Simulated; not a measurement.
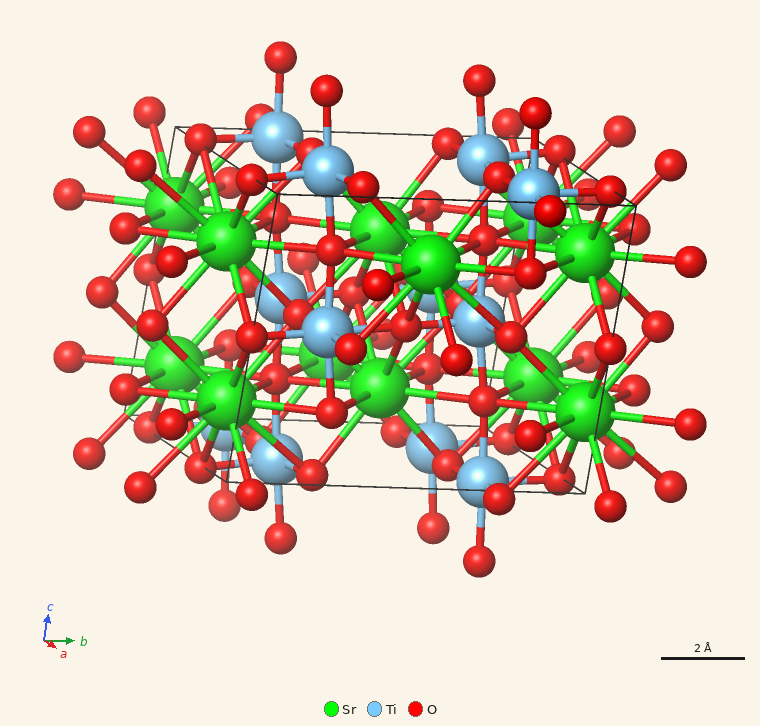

**Figure 1.** The input geometry (ball-and-stick view of the cell of the calculation, seen slightly off an axis; bonded neighbours outside the cell are drawn too). An atom can appear more than once, as a periodic image.

Run report: Sr$_{8}$Ti$_{8}$O$_{21}$, single-point calculation (part 1 of 3)

- system: Sr$_{8}$Ti$_{8}$O$_{21}$ (defect cell, 37 atoms in the cell)
- method: DFT PBE, scalar-relativistic, plane waves, PAW, spin-polarised

The structure derives from a Materials Project entry.

Log:
```
Engine: dft, x86_64-unknown-linux-gnu
Pseudopotentials: kind: paw
Pseudopotential: Sr, paw, valence charge 10, recommended cutoff 420 eV (normal), Sr.paw
Pseudopotential: Ti, paw, valence charge 12, recommended cutoff 420 eV (normal), Ti.paw
Pseudopotential: O, paw, valence charge 6, recommended cutoff 420 eV (normal), O.paw
Functional definition: PBE
  parameter kappa = 0.804
  parameter beta = 0.06672455060314922
  exchange = pbe_x(kappa = kappa, mu = beta*pi^2/3)
  correlation = pbe_c(beta = beta)
Crystal: 37 atoms, lattice volume = 489.653 Å³
Basis set: ecut = 420 eV, 9581 PW (Γ), exchange–correlation on 108×120×120 points (8 copies of the dense FFT grid, shifted against one another)
Bands: 189, of which v1, the nominal top of the filled ones, is band 151 counted from 1 (150 counted from 0)
Symmetry: 1 space group operations
Space group: P1 (ITA 1), of the structure as read, at distance tolerance 7.9e-5 Å
Magnetic group: BNS 1.1 (UNI 1), of the structure as read, at distance tolerance 7.9e-5 Å
k-points: 8
Non-local potential: Sr, projectors of the file, l = 0: 3, l = 1: 2, l = 2: 2
Non-local potential: Ti, projectors of the file, l = 0: 3, l = 1: 2, l = 2: 3, l = 3: 1
Non-local potential: O, projectors of the file, l = 0: 2, l = 1: 2, l = 2: 1
PAW form: soft (Blöchl's): semilocal exchange-correlation on the pseudo side does not see the compensation charge
PAW one-centre angular grid: Sr, 110 points (default); XC on 64 Gauss nodes
PAW one-centre angular grid: Ti, 590 points (default); XC on 64 Gauss nodes
PAW one-centre angular grid: O, 110 points (default); XC on 64 Gauss nodes
Initial density: superposition of atomic densities (chi_scale 0.1, normalization cell, long waves kept (reshape's long-wave potential 0.11 eV rms))
Starting moments: Σ|m| = 1.05 μB on 8 of 37 sites
Initial wavefunctions: pseudopotential atomic-orbital guess
Functional: x = pbe(κ = 0.804, μ = 0.2195149727645171), c = pbe(β = 0.06672455060314922)
SCF iter   1: F=—  HF=-60327.678008 eV  |F-HF|=—  |Δ(HF+E_count)|=         —  Δρ=2.87e-2 (↑2.87e-2 ↓2.70e-2)  dr2=1.78e1  dr2_m=7.67e-2  M=0.162 μB ∫|m|=0.227 μB  β_m=0.30  ethr=3.10e-3  ⟨swp⟩=7.4  Hψ=14312  notcnv=0  defer=37
Mixer restart at iter 1: flushing history
preconditioner: auto → Kerker (q_TF=auto, 2.517 Å⁻¹)  [metal: Δε(μ)=0.007 eV  Ē_g=12.486 eV  σ=0.050 eV  W_gap=0.08  n_scr=146 (ndim 8)  ℏωp=25.0 eV  f_vac=0.000  D(μ)=24.01/eV (n_scr^D=230)]
spin=Collinear: Kerker preconditioning applied to the charge; magnetization (m = ρ↑ − ρ↓) channel mixes plain (no charge-response kernel on spin).
SCF iter   2: F=—  HF=-60325.112056 eV  |F-HF|=—  |Δ(HF+E_count)|=    2.57e0  Δρ=1.88e-2 (↑1.88e-2 ↓1.82e-2)  dr2=8.67e0  dr2_m=3.66e-2  M=0.297 μB ∫|m|=0.340 μB  β_m=0.54  ethr=3.10e-3  ⟨swp⟩=2.1  Hψ=3614  notcnv=0  defer=470
SCF iter   3: F=—  HF=-60324.570294 eV  |F-HF|=—  |Δ(HF+E_count)|=   5.42e-1  Δρ=1.27e-2 (↑1.26e-2 ↓1.27e-2)  dr2=5.64e0  dr2_m=4.29e-3  M=0.402 μB ∫|m|=0.441 μB  β_m=0.52  ethr=2.87e-3  ⟨swp⟩=3.3  Hψ=4578  notcnv=0  defer=470
SCF iter   4: F=—  HF=-60324.526575 eV  |F-HF|=—  |Δ(HF+E_count)|=   4.37e-2  Δρ=5.06e-3 (↑5.06e-3 ↓4.93e-3)  dr2=6.80e-1  dr2_m=1.16e-2  M=0.780 μB ∫|m|=0.809 μB  β_m=0.70  ethr=1.87e-3  ⟨swp⟩=2.8  Hψ=3606  notcnv=0  defer=458
SCF iter   5: F=—  HF=-60324.688049 eV  |F-HF|=—  |Δ(HF+E_count)|=   1.61e-1  Δρ=2.87e-3 (↑2.69e-3 ↓2.87e-3)  dr2=1.78e-1  dr2_m=4.20e-3  M=0.910 μB ∫|m|=0.968 μB  β_m=0.72  ethr=2.25e-4  ⟨swp⟩=3.1  Hψ=5883  notcnv=0  defer=458
preconditioner: auto → Resta (q_TF=auto, 2.517 Å⁻¹)  ε∞=5.3  [insulator: Δε(μ)=0.079 eV  Ē_g=12.122 eV  σ=0.050 eV  W_gap=0.52  n_scr=146 (ndim 8)  ℏωp=25.0 eV  f_vac=0.000  D(μ)=4.59/eV (n_scr^D=16)  ε∞_Penn≈5.3]
spin=Collinear: Resta preconditioning applied to the charge; magnetization (m = ρ↑ − ρ↓) channel mixes plain (no charge-response kernel on spin).
SCF iter   6: F=—  HF=-60324.714010 eV  |F-HF|=—  |Δ(HF+E_count)|=   2.60e-2  Δρ=1.68e-3 (↑1.68e-3 ↓1.67e-3)  dr2=9.38e-2  dr2_m=3.57e-4  M=0.924 μB ∫|m|=1.018 μB  β_m=0.71  ethr=5.90e-5  ⟨swp⟩=2.9  Hψ=5169  notcnv=0  defer=459
SCF iter   7: F=—  HF=-60324.726427 eV  |F-HF|=—  |Δ(HF+E_count)|=   1.24e-2  Δρ=1.91e-3 (↑1.91e-3 ↓1.85e-3)  dr2=1.26e-1  dr2_m=1.36e-4  M=0.912 μB ∫|m|=1.034 μB  β_m=0.56  ethr=3.11e-5  ⟨swp⟩=2.5  Hψ=5874  notcnv=0  defer=472
SCF iter   8: F=—  HF=-60324.719339 eV  |F-HF|=—  |Δ(HF+E_count)|=   7.09e-3  Δρ=7.72e-4 (↑7.56e-4 ↓7.72e-4)  dr2=1.69e-2  dr2_m=9.31e-5  M=0.896 μB ∫|m|=1.046 μB  β_m=0.63  ethr=3.11e-5  ⟨swp⟩=2.0  Hψ=3214  notcnv=0  defer=472
SCF iter   9: F=—  HF=-60324.719645 eV  |F-HF|=—  |Δ(HF+E_count)|=   3.06e-4  Δρ=3.01e-4 (↑2.86e-4 ↓3.01e-4)  dr2=2.81e-3  dr2_m=8.69e-5  M=0.871 μB ∫|m|=1.068 μB  β_m=0.67  ethr=5.58e-6  ⟨swp⟩=2.0  Hψ=3974  notcnv=0  defer=472
SCF iter  10: F=—  HF=-60324.720219 eV  |F-HF|=—  |Δ(HF+E_count)|=   5.74e-4  Δρ=2.08e-4 (↑1.95e-4 ↓2.08e-4)  dr2=4.64e-4  dr2_m=1.07e-4  M=0.836 μB ∫|m|=1.102 μB  β_m=0.73  ethr=9.31e-7  ⟨swp⟩=2.0  Hψ=4075  notcnv=0  defer=472
SCF iter  11: F=—  HF=-60324.720970 eV  |F-HF|=—  |Δ(HF+E_count)|=   7.51e-4  Δρ=1.72e-4 (↑1.69e-4 ↓1.72e-4)  dr2=1.37e-4  dr2_m=1.07e-4  M=0.799 μB ∫|m|=1.143 μB  β_m=0.86  ethr=1.54e-7  ⟨swp⟩=2.9  Hψ=5039  notcnv=0  defer=472
SCF iter  12: F=—  HF=-60324.721685 eV  |F-HF|=—  |Δ(HF+E_count)|=   7.14e-4  Δρ=1.61e-4 (↑1.28e-4 ↓1.61e-4)  dr2=2.34e-4  dr2_m=6.93e-5  M=0.774 μB ∫|m|=1.180 μB  β_m=0.83  ethr=4.52e-8  ⟨swp⟩=3.4  Hψ=5473  notcnv=0  defer=472
SCF iter  13: F=—  HF=-60324.722449 eV  |F-HF|=—  |Δ(HF+E_count)|=   7.64e-4  Δρ=1.10e-4 (↑1.10e-4 ↓1.07e-4)  dr2=1.75e-4  dr2_m=3.31e-5  M=0.744 μB ∫|m|=1.253 μB  β_m=0.91  ethr=4.52e-8  ⟨swp⟩=3.9  Hψ=6126  notcnv=0  defer=472
SCF iter  14: F=—  HF=-60324.722456 eV  |F-HF|=—  |Δ(HF+E_count)|=   6.31e-6  Δρ=5.06e-5 (↑4.89e-5 ↓5.06e-5)  dr2=2.49e-5  dr2_m=6.33e-6  M=0.744 μB ∫|m|=1.256 μB  β_m=0.95  ethr=4.52e-8  ⟨swp⟩=2.0  Hψ=4655  notcnv=0  defer=472
SCF iter  15: F=—  HF=-60324.720975 eV  |F-HF|=—  |Δ(HF+E_count)|=   1.48e-3  Δρ=3.74e-5 (↑3.74e-5 ↓3.63e-5)  dr2=1.29e-5  dr2_m=2.75e-6  M=0.746 μB ∫|m|=1.255 μB  β_m=0.85  ethr=8.24e-9  ⟨swp⟩=2.7  Hψ=5463  notcnv=0  defer=472
SCF iter  16: F=—  HF=-60324.720994 eV  |F-HF|=—  |Δ(HF+E_count)|=   1.84e-5  Δρ=2.84e-5 (↑2.84e-5 ↓1.84e-5)  dr2=4.29e-6  dr2_m=1.88e-6  M=0.743 μB ∫|m|=1.263 μB  β_m=0.93  ethr=4.26e-9  ⟨swp⟩=2.9  Hψ=5055  notcnv=0  defer=472
SCF iter  17: F=—  HF=-60324.721007 eV  |F-HF|=—  |Δ(HF+E_count)|=   1.29e-5  Δρ=2.65e-5 (↑2.65e-5 ↓1.50e-5)  dr2=3.83e-6  dr2_m=1.71e-6  M=0.741 μB ∫|m|=1.268 μB  β_m=0.96  ethr=1.42e-9  ⟨swp⟩=3.5  Hψ=5433  notcnv=0  defer=472
SCF iter  18: F=—  HF=-60324.721031 eV  |F-HF|=—  |Δ(HF+E_count)|=   2.43e-5  Δρ=2.79e-5 (↑2.79e-5 ↓2.12e-5)  dr2=8.86e-6  dr2_m=1.60e-6  M=0.738 μB ∫|m|=1.275 μB  β_m=0.98  ethr=1.27e-9  ⟨swp⟩=3.9  Hψ=6014  notcnv=0  defer=472
SCF iter  19: F=—  HF=-60324.721064 eV  |F-HF|=—  |Δ(HF+E_count)|=   3.37e-5  Δρ=3.16e-5 (↑3.16e-5 ↓3.06e-5)  dr2=2.32e-5  dr2_m=1.34e-6  M=0.737 μB ∫|m|=1.277 μB  β_m=0.86  ethr=1.27e-9  ⟨swp⟩=3.9  Hψ=6238  notcnv=0  defer=472  recentre
SCF iter  20: F=—  HF=-60324.721069 eV  |F-HF|=—  |Δ(HF+E_count)|=   4.04e-6  Δρ=3.35e-5 (↑3.35e-5 ↓2.26e-5)  dr2=2.37e-5  dr2_m=1.09e-6  M=0.737 μB ∫|m|=1.278 μB  β_m=0.32  ethr=1.27e-9  ⟨swp⟩=2.9  Hψ=5448  notcnv=0  defer=472
SCF iter  21: F=—  HF=-60324.721091 eV  |F-HF|=—  |Δ(HF+E_count)|=   2.25e-5  Δρ=1.61e-5 (↑1.24e-5 ↓1.61e-5)  dr2=1.43e-6  dr2_m=7.00e-7  M=0.739 μB ∫|m|=1.276 μB  β_m=0.59  ethr=1.27e-9  ⟨swp⟩=3.9  Hψ=6117  notcnv=0  defer=472
SCF iter  22: F=—  HF=-60324.721102 eV  |F-HF|=—  |Δ(HF+E_count)|=   1.07e-5  Δρ=1.20e-5 (↑1.17e-5 ↓1.20e-5)  dr2=7.44e-7  dr2_m=5.51e-7  M=0.737 μB ∫|m|=1.279 μB  β_m=0.80  ethr=4.74e-10  ⟨swp⟩=4.0  Hψ=6310  notcnv=0  defer=472
SCF iter  23: F=—  HF=-60324.721106 eV  |F-HF|=—  |Δ(HF+E_count)|=   4.13e-6  Δρ=1.01e-5 (↑1.01e-5 ↓9.73e-6)  dr2=3.95e-7  dr2_m=3.51e-7  M=0.738 μB ∫|m|=1.278 μB  β_m=0.90  ethr=2.46e-10  ⟨swp⟩=3.8  Hψ=5523  notcnv=0  defer=472
SCF iter  24: F=—  HF=-60324.721120 eV  |F-HF|=—  |Δ(HF+E_count)|=   1.41e-5  Δρ=6.90e-6 (↑6.25e-6 ↓6.90e-6)  dr2=3.96e-7  dr2_m=1.27e-7  M=0.741 μB ∫|m|=1.277 μB  β_m=0.79  ethr=1.31e-10  ⟨swp⟩=4.9  Hψ=8091  notcnv=0  defer=472
SCF iter  25: F=—  HF=-60324.721122 eV  |F-HF|=—  |Δ(HF+E_count)|=   2.46e-6  Δρ=5.92e-6 (↑4.94e-6 ↓5.92e-6)  dr2=4.89e-7  dr2_m=8.10e-8  M=0.742 μB ∫|m|=1.276 μB  β_m=0.90  ethr=1.31e-10  ⟨swp⟩=4.1  Hψ=6430  notcnv=0  defer=472
SCF iter  26: F=—  HF=-60324.721125 eV  |F-HF|=—  |Δ(HF+E_count)|=   2.13e-6  Δρ=5.03e-6 (↑5.03e-6 ↓4.99e-6)  dr2=3.18e-7  dr2_m=3.78e-8  M=0.745 μB ∫|m|=1.275 μB  β_m=0.80  ethr=1.31e-10  ⟨swp⟩=4.4  Hψ=6503  notcnv=0  defer=472
SCF iter  27: F=—  HF=-60324.721125 eV  |F-HF|=—  |Δ(HF+E_count)|=   6.52e-7  Δρ=4.58e-6 (↑3.79e-6 ↓4.58e-6)  dr2=2.02e-7  dr2_m=5.02e-8  M=0.746 μB ∫|m|=1.275 μB  β_m=0.81  ethr=1.05e-10  ⟨swp⟩=3.9  Hψ=6117  notcnv=0  defer=472
SCF iter  28: F=—  HF=-60324.721127 eV  |F-HF|=—  |Δ(HF+E_count)|=   1.74e-6  Δρ=3.34e-6 (↑3.19e-6 ↓3.34e-6)  dr2=8.27e-8  dr2_m=3.20e-8  M=0.749 μB ∫|m|=1.272 μB  β_m=0.88  ethr=6.68e-11  ⟨swp⟩=4.7  Hψ=6649  notcnv=0  defer=472
SCF iter  29: F=—  HF=-60324.721130 eV  |F-HF|=—  |Δ(HF+E_count)|=   3.09e-6  Δρ=5.23e-6 (↑4.94e-6 ↓5.23e-6)  dr2=1.70e-7  dr2_m=9.81e-8  M=0.754 μB ∫|m|=1.270 μB  β_m=0.94  ethr=2.74e-11  ⟨swp⟩=5.0  Hψ=8266  notcnv=0  defer=472  recentre
SCF iter  30: F=-60324.721137 eV  HF=-60324.721136 eV  |F-HF|=6.82e-7  |Δ(HF+E_count)|=   6.21e-6  Δρ=9.07e-6 (↑8.23e-6 ↓9.07e-6)  dr2=1.32e-7  dr2_m=3.24e-7  M=0.759 μB ∫|m|=1.268 μB  β_m=0.97  ethr=2.74e-11  ⟨swp⟩=4.9  Hψ=8342  notcnv=0  defer=470
SCF iter  31: F=-60324.721148 eV  HF=-60324.721146 eV  |F-HF|=1.96e-6  |Δ(HF+E_count)|=   9.74e-6  Δρ=1.49e-5 (↑1.39e-5 ↓1.49e-5)  dr2=2.13e-7  dr2_m=9.07e-7  M=0.765 μB ∫|m|=1.267 μB  β_m=0.98  ethr=2.74e-11  ⟨swp⟩=4.9  Hψ=8239  notcnv=0  defer=470
SCF iter  32: F=-60324.721152 eV  HF=-60324.721150 eV  |F-HF|=2.69e-6  |Δ(HF+E_count)|=   3.66e-6  Δρ=1.79e-5 (↑1.68e-5 ↓1.79e-5)  dr2=3.14e-7  dr2_m=1.32e-6  M=0.766 μB ∫|m|=1.268 μB  β_m=0.99  ethr=2.74e-11  ⟨swp⟩=4.1  Hψ=6351  notcnv=0  defer=470
SCF iter  33: F=-60324.721158 eV  HF=-60324.721155 eV  |F-HF|=3.51e-6  |Δ(HF+E_count)|=   5.16e-6  Δρ=2.06e-5 (↑1.94e-5 ↓2.06e-5)  dr2=4.04e-7  dr2_m=1.74e-6  M=0.768 μB ∫|m|=1.267 μB  β_m=0.94  ethr=2.74e-11  ⟨swp⟩=4.0  Hψ=6303  notcnv=0  defer=470
SCF iter  34: F=-60324.721171 eV  HF=-60324.721166 eV  |F-HF|=5.12e-6  |Δ(HF+E_count)|=   1.12e-5  Δρ=2.37e-5 (↑2.37e-5 ↓2.33e-5)  dr2=6.60e-7  dr2_m=2.38e-6  M=0.772 μB ∫|m|=1.266 μB  β_m=0.45  ethr=2.74e-11  ⟨swp⟩=4.6  Hψ=6568  notcnv=0  defer=470
SCF iter  35: F=-60324.721275 eV  HF=-60324.721247 eV  |F-HF|=2.80e-5  |Δ(HF+E_count)|=   8.07e-5  Δρ=5.68e-5 (↑5.34e-5 ↓5.68e-5)  dr2=2.78e-6  dr2_m=1.33e-5  M=0.789 μB ∫|m|=1.278 μB  β_m=0.65  ethr=2.74e-11  ⟨swp⟩=5.9  Hψ=8925  notcnv=0  defer=470
SCF iter  36: F=-60324.721478 eV  HF=-60324.721393 eV  |F-HF|=8.51e-5  |Δ(HF+E_count)|=   1.46e-4  Δρ=1.01e-4 (↑9.48e-5 ↓1.01e-4)  dr2=9.01e-6  dr2_m=4.21e-5  M=0.809 μB ∫|m|=1.305 μB  β_m=0.56  ethr=2.74e-11  ⟨swp⟩=5.8  Hψ=8927  notcnv=0  defer=470
SCF iter  37: F=-60324.722107 eV  HF=-60324.721819 eV  |F-HF|=2.88e-4  |Δ(HF+E_count)|=   4.27e-4  Δρ=1.86e-4 (↑1.75e-4 ↓1.86e-4)  dr2=3.11e-5  dr2_m=1.43e-4  M=0.846 μB ∫|m|=1.350 μB  β_m=0.78  ethr=2.74e-11  ⟨swp⟩=6.9  Hψ=9386  notcnv=0  defer=470
SCF iter  38: F=-60324.724333 eV  HF=-60324.723308 eV  |F-HF|=1.03e-3  |Δ(HF+E_count)|=   1.49e-3  Δρ=3.61e-4 (↑3.26e-4 ↓3.61e-4)  dr2=1.43e-4  dr2_m=5.18e-4  M=0.915 μB ∫|m|=1.442 μB  β_m=0.76  ethr=2.74e-11  ⟨swp⟩=6.9  Hψ=10472  notcnv=0  defer=464
SCF iter  39: F=-60324.729374 eV  HF=-60324.728147 eV  |F-HF|=1.23e-3  |Δ(HF+E_count)|=   4.84e-3  Δρ=4.48e-4 (↑3.47e-4 ↓4.48e-4)  dr2=5.41e-4  dr2_m=6.73e-4  M=0.995 μB ∫|m|=1.574 μB  β_m=0.56  ethr=2.74e-11  ⟨swp⟩=7.7  Hψ=12382  notcnv=0  defer=464
SCF iter  40: F=-60324.730953 eV  HF=-60324.733429 eV  |F-HF|=2.48e-3  |Δ(HF+E_count)|=   5.28e-3  Δρ=2.83e-4 (↑2.68e-4 ↓2.83e-4)  dr2=3.49e-3  dr2_m=6.27e-5  M=1.009 μB ∫|m|=1.759 μB  β_m=0.76  ethr=2.74e-11  ⟨swp⟩=7.9  Hψ=12928  notcnv=0  defer=464
SCF iter  41: F=-60324.721473 eV  HF=-60324.721390 eV  |F-HF|=8.29e-5  |Δ(HF+E_count)|=   1.20e-2  Δρ=9.59e-5 (↑9.30e-5 ↓9.59e-5)  dr2=8.03e-6  dr2_m=3.91e-5  M=0.809 μB ∫|m|=1.304 μB  β_m=0.81  ethr=2.74e-11  ⟨swp⟩=8.6  Hψ=14408  notcnv=0  defer=463  recentre
SCF iter  42: F=-60324.721542 eV  HF=-60324.721445 eV  |F-HF|=9.65e-5  |Δ(HF+E_count)|=   5.52e-5  Δρ=1.09e-4 (↑1.09e-4 ↓1.01e-4)  dr2=1.89e-5  dr2_m=4.76e-5  M=0.815 μB ∫|m|=1.310 μB  β_m=0.81  ethr=2.74e-11  ⟨swp⟩=4.8  Hψ=7938  notcnv=0  defer=463  recentre
SCF iter  43: F=-60324.731139 eV  HF=-60324.733036 eV  |F-HF|=1.90e-3  |Δ(HF+E_count)|=   1.16e-2  Δρ=3.13e-4 (↑2.87e-4 ↓3.13e-4)  dr2=2.40e-3  dr2_m=1.27e-4  M=1.024 μB ∫|m|=1.741 μB  β_m=0.35  ethr=2.74e-11  ⟨swp⟩=8.6  Hψ=14431  notcnv=0  defer=464
SCF iter  44: F=-60324.730390 eV  HF=-60324.729099 eV  |F-HF|=1.29e-3  |Δ(HF+E_count)|=   3.94e-3  Δρ=3.44e-4 (↑3.44e-4 ↓3.20e-4)  dr2=6.35e-5  dr2_m=4.86e-4  M=0.999 μB ∫|m|=1.597 μB  β_m=0.66  ethr=2.74e-11  ⟨swp⟩=7.8  Hψ=13345  notcnv=0  defer=464  recentre
```

Cost: the run behind this (37 atoms in its input) needed 8.5 min (wall time) on 4 threads of AMD EPYC 7R13 (Zen 3), with a peak memory of 4.8 GiB. The command was `dft run input.yaml --threads 4 --pin off --max-ram 10240MiB --backend cpu --events-out ev --progress --plain --runs-dir out`. The host was shared, so the time is rough. The program was a development build.
